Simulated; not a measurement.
# Structure of Lu₂MgS₄

Lu₂MgS₄, cubic, space group Fd3̄m (No. 227), with a = 10.949 Å. The picture shows the structure after relaxing cell and atoms with r²SCAN.

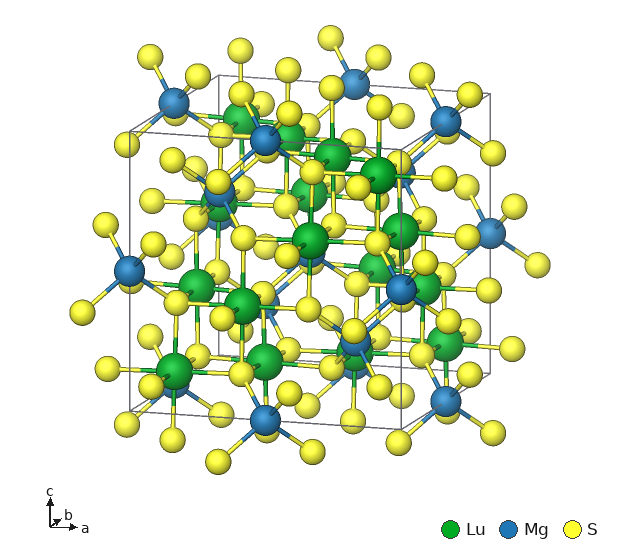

The frame is the conventional cell. Atoms beyond the cell are drawn where they complete the neighbours of those inside.

Each Lu has six S neighbours, 2.68 Å away, at the corners of an octahedron. Around each Mg lie four S, at the corners of a regular tetrahedron, 2.48 Å away. The LuS₆ octahedra share edges with one another. No two MgS₄ tetrahedra have an atom in common. Each S is bound to three Lu and one Mg. The bonds link all atoms into one three-dimensional net.

The conventional cell holds 8 formula units in 1312.6 Å³, which makes a density of 5.09 g/cm³. The structure is taken as given: this run doesn't tell whether it is the form that the compound takes at room conditions.

The run (cell relaxation, r2SCAN, Lu2MgS4, 14 atoms, k-mesh 4×4×4, cutoff 500 eV) took 63 s on 4 threads of Arm Neoverse N1, shared host.
